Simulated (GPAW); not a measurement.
## MoSe2: what the settings do to the optical spectrum

How far do the settings move the optical read-outs of MoSe2? The cell comes from an older database entry, whose edges can differ from later determinations, mostly by under a per cent.

Calculated with GPAW 26.7.0; DFT, PBE, plane-wave PAW (GPAW data sets), scalar-relativistic, RPA, optical limit.

The database entry behind the starting cell has ideal inner coordinates that were not refined, so it need not match the best structure at ambient conditions.

## 1. Set-up

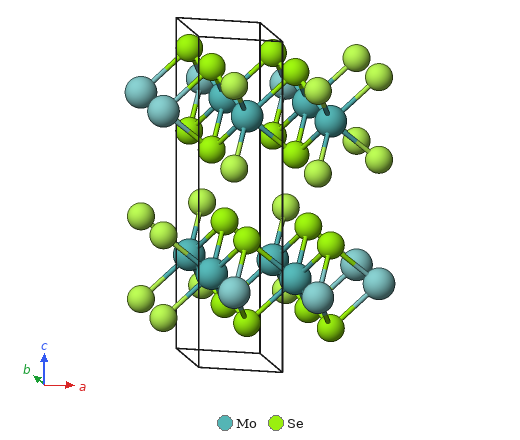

Start, viewed slightly off an axis; molybdenum teal, selenium green. 2×2×1 cells are drawn. Some periodic images of atoms are drawn too.

As a file:

```xyz
6
Lattice="3.2880 0.0000 0.0000 -1.6440 2.8475 0.0000 0.0000 0.0000 12.9000" Properties=species:S:1:pos:R:3 pbc="T T T"
Mo    1.6440    0.9492    9.6750
Mo    0.0000    1.8983    3.2250
Se    1.6440    0.9492    4.8375
Se    0.0000    1.8983   11.2875
Se    1.6440    0.9492    1.6125
Se    0.0000    1.8983    8.0625
```

## 2. Dielectric function, RPA

Local fields let the induced charge screen the field inside the cell, which as a rule lowers ε, most along directions where the density is uneven.

Input file df.py:

```python
from gpaw.response.df import DielectricFunction

df = DielectricFunction('full.gpw', frequencies={'type': 'nonlinear', 'domega0': 0.03, 'omega2': 8},
                        ecut=70,
                        eta=0.12,
                        nbands=90,
                        txt='df.txt')
for direction in ['x', 'z']:
    df.get_dielectric_function(xc='RPA', direction=direction, filename=f'df_{direction}.csv')
```

Command:

```
> OMP_NUM_THREADS=1 python df.py
```

Numbers of over 12 decimals in the logs are rounded to 6 here.

Log:

```text
Using integrator: PointIntegrator
NonLinearFrequencyDescriptor(from 0.000 to 92.916 eV, 534 points)
Nonperiodic BCs:  [False False False]
Using integrator: PointIntegrator
NonLinearFrequencyDescriptor(from 0.000 to 92.916 eV, 534 points)
Nonperiodic BCs:  [False False False]

Calculating chi0 body with:
    Ground state adapter containing:
    Number of spins: 1
    Number of kpoints: 432
    Number of irreducible kpoints: 50
    Number of completely occupied states: 26
    Number of partially occupied states: 26

    Linear response parametrization:
    q_c: [0.0, 0.0, 0.0]
[...]
Calculating chi0 optical extensions with:
    Ground state adapter containing:
    Number of spins: 1
    Number of kpoints: 432
    Number of irreducible kpoints: 50
    Number of completely occupied states: 26
    Number of partially occupied states: 26

    Linear response parametrization:
    Number of frequency points: 534
    Planewave cutoff: 70.0
    Number of bands: 90
    Number of planewaves: 149
    Broadening (eta): 0.12
Integrating chi0 head and wings.

Symmetries of q_c:
    Direct symmetries (Uq -> q): 12
    Indirect symmetries (TUq -> q): 0
In total 12 allowed symmetries.

50 groups of equivalent kpoints. 88.425926% reduction.

Integral kind: spectral function wings
```

Elapsed: 2.7 min, on 1 thread of Arm Neoverse N1, shared host; peak memory 0.82 GiB.

Numbers from this step:

```
electronic dielectric constant ε∞, mean over x, y and z (by symmetry where fewer were run) : 12.08
main peak of Im epsilon, first axis                                                        : 2.800 eV
```

The Im ε has structure finer than the step of the table below, so its rows give means over 1 eV, whole bins alone (the curve runs from 0 to 14.0 eV). Peaks (eV: height): E ∥ x 2.8: 22.8; E ∥ z 2.5: 7.00, 7.4: 5.66, 9.5: 7.55.

Values under the direct gap are tails of Lorentzian lines. Im ε against photon energy; means over each step:

```tsv
photon energy (eV)	E ∥ x	E ∥ z
1	1.11	0.123
2	8.85	2.46
3	19.6	4.38
4	14.2	3.19
5	9.82	2.64
6	6.93	2.97
7	4.10	4.27
8	2.41	4.19
9	3.16	6.37
10	4.16	6.12
11	3.67	5.25
12	2.43	3.57
13	2.06	2.13
```

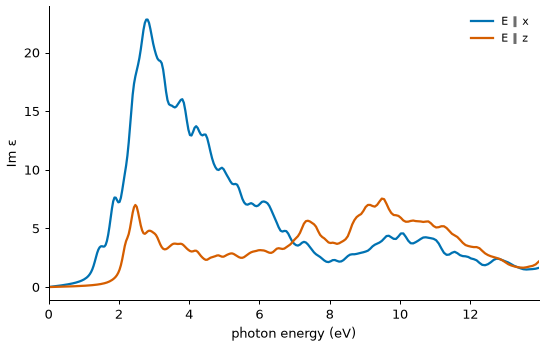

Im ε against photon energy.

## 3. Scissors of 2 eV

The gap is opened by hand; the transitions move up and the static response falls.

Changes to df.py since step 2:

```diff
@@ -6,2 +6,3 @@
                         nbands=90,
+                        eshift=2,
                         txt='df.txt')
```

Command:

```
> OMP_NUM_THREADS=1 python df.py
```

Log:

```text
Using integrator: PointIntegrator
NonLinearFrequencyDescriptor(from 0.000 to 92.916 eV, 534 points)
Nonperiodic BCs:  [False False False]
Using integrator: PointIntegrator
NonLinearFrequencyDescriptor(from 0.000 to 92.916 eV, 534 points)
Nonperiodic BCs:  [False False False]

Calculating chi0 body with:
    Ground state adapter containing:
    Number of spins: 1
    Number of kpoints: 432
    Number of irreducible kpoints: 50
    Number of completely occupied states: 26
    Number of partially occupied states: 26

    Linear response parametrization:
    q_c: [0.0, 0.0, 0.0]
[...]
Calculating chi0 optical extensions with:
    Ground state adapter containing:
    Number of spins: 1
    Number of kpoints: 432
    Number of irreducible kpoints: 50
    Number of completely occupied states: 26
    Number of partially occupied states: 26

    Linear response parametrization:
    Number of frequency points: 534
    Planewave cutoff: 70.0
    Number of bands: 90
    Number of planewaves: 149
    Broadening (eta): 0.12
Integrating chi0 head and wings.

Symmetries of q_c:
    Direct symmetries (Uq -> q): 12
    Indirect symmetries (TUq -> q): 0
In total 12 allowed symmetries.

50 groups of equivalent kpoints. 88.425926% reduction.

Integral kind: spectral function wings
```

The job ended after 2.7 min (1 thread; peak memory 0.82 GiB).

Read-outs, printed or worked out from the files:

* electronic dielectric constant ε∞, mean over x, y and z (by symmetry where fewer were run): 8.329
* main peak of Im epsilon, first axis: 4.797 eV

The runs together, line E ∥ x. The Im ε, E ∥ x by photon energy; read off at these points:

```tsv
photon energy (eV)	base run	scissors of 2 eV
0.0	0	0
1.0	0.639	0.0759
2.0	7.25	0.207
2.8	22.8	0.522
3.0	20.5	0.749
4.0	13.2	7.42
4.8	10.0	23.1
5.0	9.95	20.8
6.0	7.06	13.4
7.0	3.67	10.0
8.0	2.17	7.11
9.0	3.01	3.71
10.0	4.48	2.20
11.0	4.04	3.02
12.0	2.48	4.49
13.0	2.21	4.10
```

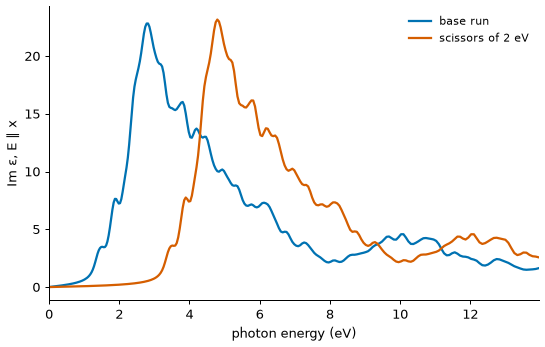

Im ε, E ∥ x against photon energy.

ε∞ goes from 12.1 to 8.33 and the main peak goes from 2.80 to 4.80 eV, at about the same cost.

## 4. Scissors of 3 eV

A scissors shift moves all empty bands up rigidly, as a cheap stand-in for the quasiparticle correction.

Changes to df.py since step 3:

```diff
@@ -6,3 +6,3 @@
                         nbands=90,
-                        eshift=2,
+                        eshift=3,
                         txt='df.txt')
```

Command:

```
> OMP_NUM_THREADS=1 python df.py
```

Log:

```text
Using integrator: PointIntegrator
NonLinearFrequencyDescriptor(from 0.000 to 92.916 eV, 534 points)
Nonperiodic BCs:  [False False False]
Using integrator: PointIntegrator
NonLinearFrequencyDescriptor(from 0.000 to 92.916 eV, 534 points)
Nonperiodic BCs:  [False False False]

Calculating chi0 body with:
    Ground state adapter containing:
    Number of spins: 1
    Number of kpoints: 432
    Number of irreducible kpoints: 50
    Number of completely occupied states: 26
    Number of partially occupied states: 26

    Linear response parametrization:
    q_c: [0.0, 0.0, 0.0]
[...]
Calculating chi0 optical extensions with:
    Ground state adapter containing:
    Number of spins: 1
    Number of kpoints: 432
    Number of irreducible kpoints: 50
    Number of completely occupied states: 26
    Number of partially occupied states: 26

    Linear response parametrization:
    Number of frequency points: 534
    Planewave cutoff: 70.0
    Number of bands: 90
    Number of planewaves: 149
    Broadening (eta): 0.12
Integrating chi0 head and wings.

Symmetries of q_c:
    Direct symmetries (Uq -> q): 12
    Indirect symmetries (TUq -> q): 0
In total 12 allowed symmetries.

50 groups of equivalent kpoints. 88.425926% reduction.

Integral kind: spectral function wings
```

The job ended after 2.7 min (1 thread; peak memory 0.82 GiB).

This step gave:

| Item | Value |
| --- | --- |
| electronic dielectric constant ε∞, mean over x, y and z (by symmetry where fewer were run) | 7.343 |
| main peak of Im epsilon, first axis | 5.802 eV |

The runs together, line E ∥ x. Table of Im ε, E ∥ x by photon energy; read off at these points:

```tsv
photon energy (eV)	base run	scissors of 3 eV
0.0	0	0
1.0	0.639	0.0428
2.0	7.25	0.103
2.8	22.8	0.191
3.0	20.5	0.225
4.0	13.2	0.764
5.0	9.95	7.45
5.8	7.10	23.2
6.0	7.06	20.9
7.0	3.67	13.4
8.0	2.17	10.0
9.0	3.01	7.12
10.0	4.48	3.73
11.0	4.04	2.21
12.0	2.48	3.03
13.0	2.21	4.53
```

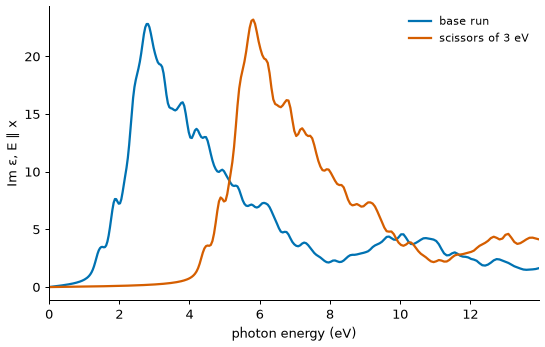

Im ε, E ∥ x against photon energy.

ε∞ goes from 12.1 to 7.34 and the main peak goes from 2.80 to 5.80 eV, at about the same cost.

## 5. ALDA kernel

ALDA on top of RPA lets exchange and correlation respond too.

This step: DFT, PBE, plane-wave PAW (GPAW data sets), scalar-relativistic, linear-response TDDFT with the ALDA kernel, optical limit (GPAW 26.7.0).

Input file df.py:

```python
from gpaw.response.df import DielectricFunction

df = DielectricFunction('full.gpw', frequencies={'type': 'nonlinear', 'domega0': 0.03, 'omega2': 8},
                        ecut=70,
                        eta=0.12,
                        nbands=90,
                        txt='df.txt')
for direction in ['x', 'z']:
    df.get_dielectric_function(xc='ALDA', direction=direction, filename=f'df_{direction}.csv')
```

Command:

```
> OMP_NUM_THREADS=1 python df.py
```

Log:

```text
Using integrator: PointIntegrator
NonLinearFrequencyDescriptor(from 0.000 to 92.916 eV, 534 points)
Nonperiodic BCs:  [False False False]
Using integrator: PointIntegrator
NonLinearFrequencyDescriptor(from 0.000 to 92.916 eV, 534 points)
Nonperiodic BCs:  [False False False]

Calculating chi0 body with:
    Ground state adapter containing:
    Number of spins: 1
    Number of kpoints: 432
    Number of irreducible kpoints: 50
    Number of completely occupied states: 26
    Number of partially occupied states: 26

    Linear response parametrization:
    q_c: [0.0, 0.0, 0.0]
[...]
Calculating chi0 optical extensions with:
    Ground state adapter containing:
    Number of spins: 1
    Number of kpoints: 432
    Number of irreducible kpoints: 50
    Number of completely occupied states: 26
    Number of partially occupied states: 26

    Linear response parametrization:
    Number of frequency points: 534
    Planewave cutoff: 70.0
    Number of bands: 90
    Number of planewaves: 149
    Broadening (eta): 0.12
Integrating chi0 head and wings.

Symmetries of q_c:
    Direct symmetries (Uq -> q): 12
    Indirect symmetries (TUq -> q): 0
In total 12 allowed symmetries.

50 groups of equivalent kpoints. 88.425926% reduction.

Integral kind: spectral function wings
```

Elapsed: 3.6 min, on 1 thread; peak memory 1.8 GiB.

Numbers from this step:

- electronic dielectric constant ε∞, mean over x, y and z (by symmetry where fewer were run): 12.48
- main peak of Im epsilon, first axis: 2.778 eV

The runs together, line E ∥ x. Im ε, E ∥ x against photon energy; read off at these points:

```tsv
photon energy (eV)	base run	ALDA kernel
0.00	0	0
0.50	0.206	0.219
1.00	0.639	0.684
1.50	3.48	3.77
2.00	7.25	7.90
2.50	18.4	19.5
2.78	22.8	23.6
2.82	22.8	23.5
3.00	20.5	20.3
3.50	15.5	15.2
4.00	13.2	13.4
4.50	12.8	13.3
5.00	9.95	10.3
5.50	7.67	7.93
6.00	7.06	7.21
6.50	5.45	5.24
7.00	3.67	3.64
7.50	3.15	3.03
8.00	2.17	2.14
8.50	2.60	2.67
9.00	3.01	3.19
9.50	3.99	4.25
10.00	4.48	4.72
10.10	4.56	4.72
10.50	3.92	4.09
11.00	4.04	4.11
11.50	2.95	3.03
12.00	2.48	2.50
12.50	1.95	2.01
13.00	2.21	2.22
13.50	1.53	1.55
```

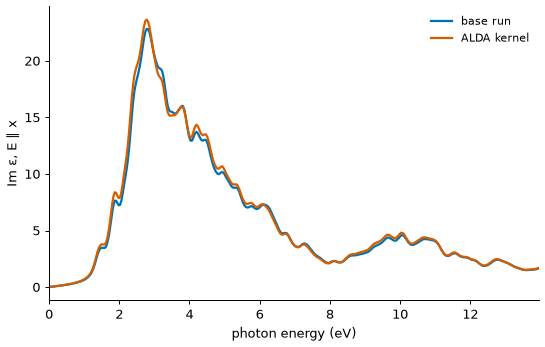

Im ε, E ∥ x, plotted against photon energy.

ε∞ goes from 12.1 to 12.5 and the main peak goes from 2.80 to 2.78 eV, at 1.4 times the base run's time.

## 6. ALDA kernel with scissors of 0.5 eV

The adiabatic LDA kernel adds short-range exchange and correlation to the response; in crystals it binds no excitons.

Changes to df.py since step 5:

```diff
@@ -6,2 +6,3 @@
                         nbands=90,
+                        eshift=0.5,
                         txt='df.txt')
```

Command:

```
> OMP_NUM_THREADS=1 python df.py
```

Log:

```text
Using integrator: PointIntegrator
NonLinearFrequencyDescriptor(from 0.000 to 92.916 eV, 534 points)
Nonperiodic BCs:  [False False False]
Using integrator: PointIntegrator
NonLinearFrequencyDescriptor(from 0.000 to 92.916 eV, 534 points)
Nonperiodic BCs:  [False False False]

Calculating chi0 body with:
    Ground state adapter containing:
    Number of spins: 1
    Number of kpoints: 432
    Number of irreducible kpoints: 50
    Number of completely occupied states: 26
    Number of partially occupied states: 26

    Linear response parametrization:
    q_c: [0.0, 0.0, 0.0]
[...]
Calculating chi0 optical extensions with:
    Ground state adapter containing:
    Number of spins: 1
    Number of kpoints: 432
    Number of irreducible kpoints: 50
    Number of completely occupied states: 26
    Number of partially occupied states: 26

    Linear response parametrization:
    Number of frequency points: 534
    Planewave cutoff: 70.0
    Number of bands: 90
    Number of planewaves: 149
    Broadening (eta): 0.12
Integrating chi0 head and wings.

Symmetries of q_c:
    Direct symmetries (Uq -> q): 12
    Indirect symmetries (TUq -> q): 0
In total 12 allowed symmetries.

50 groups of equivalent kpoints. 88.425926% reduction.

Integral kind: spectral function wings
```

Wall time 3.5 min (1 thread); peak memory 1.8 GiB.

This step gave:

| Property | Result |
| --- | --- |
| electronic dielectric constant ε∞, mean over x, y and z (by symmetry where fewer were run) | 11.08 |
| main peak of Im epsilon, first axis | 3.278 eV |

The runs together, line E ∥ x. The Im ε, E ∥ x by photon energy; read off at these points:

```tsv
photon energy (eV)	base run	ALDA kernel with scissors of 0.5 eV
0.0	0	0
1.0	0.639	0.295
2.0	7.25	3.81
2.8	22.8	14.6
3.0	20.5	19.6
3.3	17.7	23.6
4.0	13.2	15.2
5.0	9.95	13.3
6.0	7.06	7.94
7.0	3.67	5.25
8.0	2.17	3.04
9.0	3.01	2.67
10.0	4.48	4.25
11.0	4.04	4.09
12.0	2.48	3.04
13.0	2.21	2.01
```

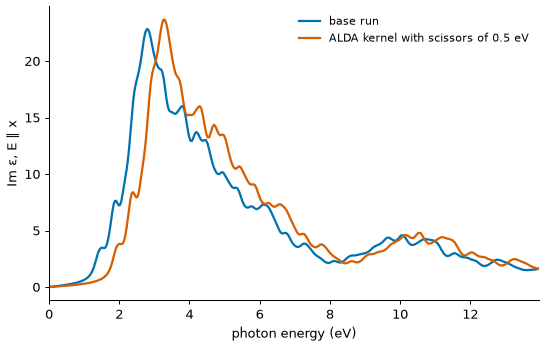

Im ε, E ∥ x against photon energy.

ε∞ goes from 12.1 to 11.1 and the main peak goes from 2.80 to 3.28 eV, at 1.3 times the base run's time. Kernel and scissors change together here, so their effects are mixed.

## 7. ALDA kernel with scissors of 1 eV

Changes to df.py since step 6:

```diff
@@ -6,3 +6,3 @@
                         nbands=90,
-                        eshift=0.5,
+                        eshift=1,
                         txt='df.txt')
```

Command:

```
> OMP_NUM_THREADS=1 python df.py
```

Log:

```text
Using integrator: PointIntegrator
NonLinearFrequencyDescriptor(from 0.000 to 92.916 eV, 534 points)
Nonperiodic BCs:  [False False False]
Using integrator: PointIntegrator
NonLinearFrequencyDescriptor(from 0.000 to 92.916 eV, 534 points)
Nonperiodic BCs:  [False False False]

Calculating chi0 body with:
    Ground state adapter containing:
    Number of spins: 1
    Number of kpoints: 432
    Number of irreducible kpoints: 50
    Number of completely occupied states: 26
    Number of partially occupied states: 26

    Linear response parametrization:
    q_c: [0.0, 0.0, 0.0]
[...]
Calculating chi0 optical extensions with:
    Ground state adapter containing:
    Number of spins: 1
    Number of kpoints: 432
    Number of irreducible kpoints: 50
    Number of completely occupied states: 26
    Number of partially occupied states: 26

    Linear response parametrization:
    Number of frequency points: 534
    Planewave cutoff: 70.0
    Number of bands: 90
    Number of planewaves: 149
    Broadening (eta): 0.12
Integrating chi0 head and wings.

Symmetries of q_c:
    Direct symmetries (Uq -> q): 12
    Indirect symmetries (TUq -> q): 0
In total 12 allowed symmetries.

50 groups of equivalent kpoints. 88.425926% reduction.

Integral kind: spectral function wings
```

It took 3.5 min on 1 thread; peak memory 1.8 GiB.

Read-outs, printed or worked out from the files:

* electronic dielectric constant ε∞, mean over x, y and z (by symmetry where fewer were run): 10.02
* main peak of Im epsilon, first axis: 3.779 eV

The runs together, line E ∥ x. Im ε, E ∥ x against photon energy; read off at these points:

```tsv
photon energy (eV)	base run	ALDA kernel with scissors of 1 eV
0.0	0	0
1.0	0.639	0.172
2.0	7.25	0.767
2.8	22.8	7.42
3.0	20.5	8.01
3.8	16.0	23.7
4.0	13.2	20.5
5.0	9.95	13.4
6.0	7.06	10.4
7.0	3.67	7.23
8.0	2.17	3.66
9.0	3.01	2.15
10.0	4.48	3.20
11.0	4.04	4.72
12.0	2.48	4.12
13.0	2.21	2.50
```

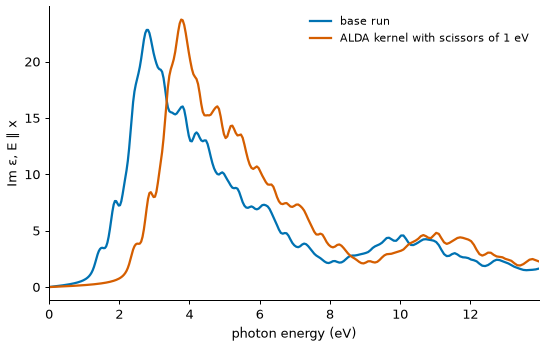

Im ε, E ∥ x, plotted against photon energy.

ε∞ goes from 12.1 to 10.0 and the main peak goes from 2.80 to 3.78 eV, at 1.3 times the base run's time. Kernel and scissors change together here, so their effects are mixed.

## 8. Runs side by side

Times are for 1 thread of Arm Neoverse N1, shared host. The runs compared:

```tsv
no.	run	electronic dielectric constant ε∞, mean over x, y and z (by symmetry where fewer were run)	main peak of Im epsilon, first axis (eV)	time	memory (GiB)
1	dielectric function, RPA	12.08	2.800	2.7 min	0.82
2	scissors of 2 eV	8.329	4.797	2.7 min	0.82
3	scissors of 3 eV	7.343	5.802	2.7 min	0.82
4	ALDA kernel	12.48	2.778	3.6 min	1.8
5	ALDA kernel with scissors of 0.5 eV	11.08	3.278	3.5 min	1.8
6	ALDA kernel with scissors of 1 eV	10.02	3.779	3.5 min	1.8
```

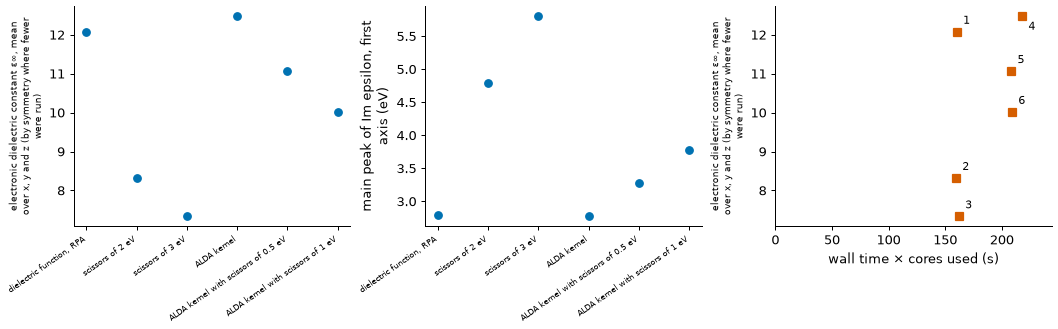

The series as plots; the last panel sets the first result against cost, with the runs numbered as in the table.

## 9. Outcome

| Quantity | Value |
| --- | --- |
| electronic dielectric constant ε∞, mean over x, y and z (by symmetry where fewer were run) (RPA) | 12.1 |
| main peak of Im epsilon, first axis | 2.80 eV |

**Reading.** ε∞ moves most in “scissors of 3 eV” (-39 %), “scissors of 2 eV” (-31 %) and “ALDA kernel with scissors of 1 eV” (-17 %). Local fields change the static value along x from 15.75 to 14.82 (-6 %). Across the runs of step 8 the electronic dielectric constant ε∞, mean over x, y and z (by symmetry where fewer were run) runs from 7.34 (scissors of 3 eV) to 12.5 (ALDA kernel). In the base spectrum excitons and phonon-assisted transitions are missing; PBE gaps are as a rule too small, which pulls the onset down and ε∞ up. The sum runs over mesh points, so small or evenly spaced maxima can still be ripples of the mesh. In this version of GPAW the matrix elements of the optical limit are incomplete, which can lower ε − 1 by up to a tenth where first-row anions or d states rule, and shift it by more in d metals.

[Machine, clock and banner lines and Python warnings are left out of the logs.]

[Logs are printed without paths, hosts, clocks, repeated set-up lines and the standing remarks that a program may print on its own settings, such as how far it seeks lower states.]

[Hosts, paths, dates, database ids (printed as entryN), source tags and the programs' standing remarks are cut or masked in the printed files.]
